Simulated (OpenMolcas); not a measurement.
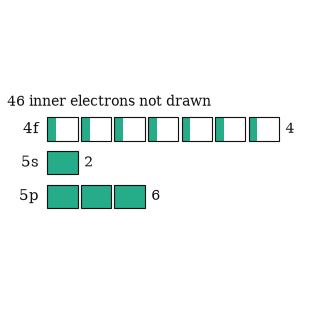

The outer shells of the leading configuration of the lowest level: a box for each of the 2l + 1 orbitals, shaded by the share of the shell that is filled, with the electron count at the right.

# Nd²⁺: multiconfigurational calculation (part 1 of 2)

System: Nd²⁺, among 8 point charges of −1.5 e at 2.42 Å, cube (Oh), whose field is part of the energies.
Method: state-averaged CASSCF, active space 4 electrons in the shell 4f, basis ANO-RCC-VDZP, DKH2 scalar Hamiltonian, spin-orbit coupling by RASSI with atomic mean-field integrals (OpenMolcas).

## Log (extracts)
```
--- SEWARD ---
Basis set label: ND.ANO-RCC...7S6P4D2F1G.

      Electronic valence basis set:
      ------------------
      Associated Effective Charge  60.000000 au
      Associated Actual Charge     60.000000 au
      Nuclear Model: Point charge

      Shell  nPrim  nBasis  Cartesian Spherical Contaminant
         s      25       7        X
         p      22       6        X
         d      15       4                 X
         f      11       2                 X
         g       4       1                 X
                  Relativistic Douglas-Kroll-Hess integrals:
                    - DKH order of Hamiltonian: 2
                    - DKH order of Properties : 0
                  Atomic mean-field integrals
--- RASSCF ---
Wave function specifications:
      -----------------------------

      Number of closed shell electrons          54
      Number of electrons in active shells       4
      Max number of holes in RAS1 space          0
      Max nr of electrons in RAS3 space          0
      Number of inactive orbitals               27
      Number of active orbitals                  7
      Number of secondary orbitals              34
      Spin quantum number                      2.0
      State symmetry                             1
Orbital specifications:
      -----------------------

      Symmetry species                           1   2
                                                ag  au
      Frozen orbitals                            0   0
      Inactive orbitals                         15  12
      Active orbitals                            0   7
      RAS1 orbitals                              0   0
      RAS2 orbitals                              0   7
      RAS3 orbitals                              0   0
      Secondary orbitals                        21  13
      Deleted orbitals                           0   0
      Number of basis functions                 36  32
      Number of CSFs                            35
      Number of root(s) required                35
      Iter CI   SX   CI       RASSCF       Energy    max ROT     max BLB   max BLB  Level Ln srch  Step   QN
          iter iter root      energy       change     param      element    value   shift minimum  type update
 Nr of preliminary CI iterations:   1
      Total energies have been shifted. Add                -9000.00 au
        1   1    9    0  -620.64830963    0.00E+00   5.98E-02   14  27 1  4.31E-02*  0.00   0.00    SX    NO
        2   1    9    0  -620.64863668   -3.27E-04* -5.12E-02   11  24 1 -5.33E-02*  0.00   0.00    SX    NO
        3   1    9    0  -620.65005554   -1.42E-03*  4.97E-02   14  27 1  4.94E-02*  0.00   0.00    SX    NO
        4   1    9    0  -620.64980665    2.49E-04* -4.82E-02   11  24 1 -4.88E-02*  0.00   0.00    SX    NO
        5   1    9    0  -620.65096069   -1.15E-03*  2.07E-02   10  23 1  4.64E-02*  0.00   0.52    LS   YES
        6   1    8    0  -620.65762120   -6.66E-03*  2.00E-03   10  23 1  6.02E-03*  0.00   1.13    QN   YES
        7   1    7    0  -620.65770913   -8.79E-05* -7.76E-05   14  27 1  2.61E-04*  0.00   1.04    QN   YES
        8   1    5    0  -620.65770930   -1.66E-07*  7.05E-06   11  24 2  1.19E-05   0.00   1.02    QN   YES
        9   1    4    0  -620.65770930   -4.60E-10  -1.96E-06   11  24 2  1.79E-06   0.00   1.32    QN   YES
      Convergence after  9 iterations
       10   1    4    0  -620.65770930   -3.09E-11  -1.96E-06   11  21 2  2.96E-07   0.00   1.32    QN   YES
      Natural orbitals and occupation numbers for root  1
      sym 2:   0.861826   0.255861   0.752815   0.739479   0.275950   0.614731   0.499339
      Natural orbitals and occupation numbers for root  2
      sym 2:   0.541848   0.255861   0.339604   0.493536   0.804547   0.648346   0.916257
      Natural orbitals and occupation numbers for root  3
      sym 2:   0.957188   0.101289   0.286670   0.906490   0.332688   0.678225   0.737450
::    RASSCF root number  1 Total energy:  -9620.71989201
::    RASSCF root number  2 Total energy:  -9620.71989201
::    RASSCF root number  3 Total energy:  -9620.71987596
::    RASSCF root number  4 Total energy:  -9620.71987596
::    RASSCF root number  5 Total energy:  -9620.71987596
::    RASSCF root number  6 Total energy:  -9620.71771341
::    RASSCF root number  7 Total energy:  -9620.71771341
::    RASSCF root number  8 Total energy:  -9620.71771341
::    RASSCF root number  9 Total energy:  -9620.71766593
::    RASSCF root number 10 Total energy:  -9620.71752018
::    RASSCF root number 11 Total energy:  -9620.71752018
::    RASSCF root number 12 Total energy:  -9620.71752018
::    RASSCF root number 13 Total energy:  -9620.71716349
::    RASSCF root number 14 Total energy:  -9620.65842712
::    RASSCF root number 15 Total energy:  -9620.65842712
::    RASSCF root number 16 Total energy:  -9620.65842712
::    RASSCF root number 17 Total energy:  -9620.65787432
::    RASSCF root number 18 Total energy:  -9620.65774674
::    RASSCF root number 19 Total energy:  -9620.65774674
::    RASSCF root number 20 Total energy:  -9620.65774674
::    RASSCF root number 21 Total energy:  -9620.65549728
::    RASSCF root number 22 Total energy:  -9620.62546866
::    RASSCF root number 23 Total energy:  -9620.62546866
::    RASSCF root number 24 Total energy:  -9620.62546866
::    RASSCF root number 25 Total energy:  -9620.62207161
::    RASSCF root number 26 Total energy:  -9620.62207161
::    RASSCF root number 27 Total energy:  -9620.62166851
::    RASSCF root number 28 Total energy:  -9620.62166851
::    RASSCF root number 29 Total energy:  -9620.62166851
::    RASSCF root number 30 Total energy:  -9620.62103965
--- RASSCF ---
Wave function specifications:
      -----------------------------

      Number of closed shell electrons          54
      Number of electrons in active shells       4
      Max number of holes in RAS1 space          0
      Max nr of electrons in RAS3 space          0
      Number of inactive orbitals               27
      Number of active orbitals                  7
      Number of secondary orbitals              34
      Spin quantum number                      1.0
      State symmetry                             1
Orbital specifications:
      -----------------------

      Symmetry species                           1   2
                                                ag  au
      Frozen orbitals                            0   0
      Inactive orbitals                         15  12
      Active orbitals                            0   7
      RAS1 orbitals                              0   0
      RAS2 orbitals                              0   7
      RAS3 orbitals                              0   0
      Secondary orbitals                        21  13
      Deleted orbitals                           0   0
      Number of basis functions                 36  32
      Number of CSFs                           210
      Number of root(s) required               162
      Iter CI   SX   CI       RASSCF       Energy    max ROT     max BLB   max BLB  Level Ln srch  Step   QN
          iter iter root      energy       change     param      element    value   shift minimum  type update
 Nr of preliminary CI iterations:   1
        1   1    0    0 -9620.57573695    0.00E+00   0.00E+00   16  29 2 -7.32E-03*  0.00   0.00    SX    NO
      Natural orbitals and occupation numbers for root  1
      sym 2:   0.570518   0.525600   0.539484   0.572231   0.595116   0.588168   0.608883
      Natural orbitals and occupation numbers for root  2
      sym 2:   0.610205   0.525600   0.596059   0.569420   0.571272   0.586447   0.540996
      Natural orbitals and occupation numbers for root  3
      sym 2:   0.565082   0.528443   0.575537   0.572136   0.604749   0.560592   0.593461
::    RASSCF root number  1 Total energy:  -9620.64673500
::    RASSCF root number  2 Total energy:  -9620.64673500
::    RASSCF root number  3 Total energy:  -9620.64673355
::    RASSCF root number  4 Total energy:  -9620.64673355
::    RASSCF root number  5 Total energy:  -9620.64673355
::    RASSCF root number  6 Total energy:  -9620.64672579
::    RASSCF root number  7 Total energy:  -9620.64672579
::    RASSCF root number  8 Total energy:  -9620.64672579
::    RASSCF root number  9 Total energy:  -9620.64671059
::    RASSCF root number 10 Total energy:  -9620.64669799
::    RASSCF root number 11 Total energy:  -9620.64669799
::    RASSCF root number 12 Total energy:  -9620.64669799
::    RASSCF root number 13 Total energy:  -9620.64663400
::    RASSCF root number 14 Total energy:  -9620.64663400
::    RASSCF root number 15 Total energy:  -9620.64663400
::    RASSCF root number 16 Total energy:  -9620.62810305
::    RASSCF root number 17 Total energy:  -9620.62810305
::    RASSCF root number 18 Total energy:  -9620.62810305
::    RASSCF root number 19 Total energy:  -9620.62708150
::    RASSCF root number 20 Total energy:  -9620.62708150
::    RASSCF root number 21 Total energy:  -9620.62708150
::    RASSCF root number 22 Total energy:  -9620.62619284
::    RASSCF root number 23 Total energy:  -9620.62619284
::    RASSCF root number 24 Total energy:  -9620.62552255
::    RASSCF root number 25 Total energy:  -9620.62552255
::    RASSCF root number 26 Total energy:  -9620.62552255
::    RASSCF root number 27 Total energy:  -9620.62041352
::    RASSCF root number 28 Total energy:  -9620.61962495
::    RASSCF root number 29 Total energy:  -9620.61962495
::    RASSCF root number 30 Total energy:  -9620.61962495
--- RASSCF ---
Wave function specifications:
      -----------------------------

      Number of closed shell electrons          54
      Number of electrons in active shells       4
      Max number of holes in RAS1 space          0
      Max nr of electrons in RAS3 space          0
      Number of inactive orbitals               27
      Number of active orbitals                  7
      Number of secondary orbitals              34
      Spin quantum number                      0.0
      State symmetry                             1
Orbital specifications:
      -----------------------

      Symmetry species                           1   2
                                                ag  au
      Frozen orbitals                            0   0
      Inactive orbitals                         15  12
      Active orbitals                            0   7
      RAS1 orbitals                              0   0
      RAS2 orbitals                              0   7
      RAS3 orbitals                              0   0
      Secondary orbitals                        21  13
      Deleted orbitals                           0   0
      Number of basis functions                 36  32
      Number of CSFs                           196
      Number of root(s) required               162
      Iter CI   SX   CI       RASSCF       Energy    max ROT     max BLB   max BLB  Level Ln srch  Step   QN
          iter iter root      energy       change     param      element    value   shift minimum  type update
 Nr of preliminary CI iterations:   1
        1   1    0    0 -9620.51477043    0.00E+00   0.00E+00   16  29 2 -1.25E-02*  0.00   0.00    SX    NO
      Natural orbitals and occupation numbers for root  1
      sym 2:   0.858079   0.237979   0.591689   0.537157   0.258928   0.832738   0.683430
      Natural orbitals and occupation numbers for root  2
      sym 2:   0.725118   0.258928   0.319162   0.372184   0.677094   0.751969   0.895545
      Natural orbitals and occupation numbers for root  3
      sym 2:   0.847033   0.222704   0.570051   0.574347   0.264837   0.846756   0.674272
::    RASSCF root number  1 Total energy:  -9620.60353362
::    RASSCF root number  2 Total energy:  -9620.60353362
::    RASSCF root number  3 Total energy:  -9620.60350698
::    RASSCF root number  4 Total energy:  -9620.60350698
::    RASSCF root number  5 Total energy:  -9620.60350698
::    RASSCF root number  6 Total energy:  -9620.60306065
::    RASSCF root number  7 Total energy:  -9620.60306065
::    RASSCF root number  8 Total energy:  -9620.60306065
::    RASSCF root number  9 Total energy:  -9620.60257439
::    RASSCF root number 10 Total energy:  -9620.60244151
::    RASSCF root number 11 Total energy:  -9620.60244151
::    RASSCF root number 12 Total energy:  -9620.60244151
::    RASSCF root number 13 Total energy:  -9620.60233941
::    RASSCF root number 14 Total energy:  -9620.60233941
::    RASSCF root number 15 Total energy:  -9620.60188037
::    RASSCF root number 16 Total energy:  -9620.60188037
::    RASSCF root number 17 Total energy:  -9620.60188037
::    RASSCF root number 18 Total energy:  -9620.59023050
::    RASSCF root number 19 Total energy:  -9620.59023050
::    RASSCF root number 20 Total energy:  -9620.59023050
::    RASSCF root number 21 Total energy:  -9620.58893423
::    RASSCF root number 22 Total energy:  -9620.58893423
::    RASSCF root number 23 Total energy:  -9620.58185932
::    RASSCF root number 24 Total energy:  -9620.58085959
::    RASSCF root number 25 Total energy:  -9620.58085959
::    RASSCF root number 26 Total energy:  -9620.58085959
::    RASSCF root number 27 Total energy:  -9620.58012482
::    RASSCF root number 28 Total energy:  -9620.58012482
::    RASSCF root number 29 Total energy:  -9620.57655884
::    RASSCF root number 30 Total energy:  -9620.57655884
```

(Continued in part 2.) Outcome of the run: converged.

Timing: the OpenMolcas run behind this needed 58 s of wall time on one thread of Intel Xeon 6975P-C (Granite Rapids). Command: `OMP_NUM_THREADS=1 MOLCAS_MEM=2252 MOLCAS_PROJECT=a pymolcas a.inp > a.log`. The host was shared with other jobs.
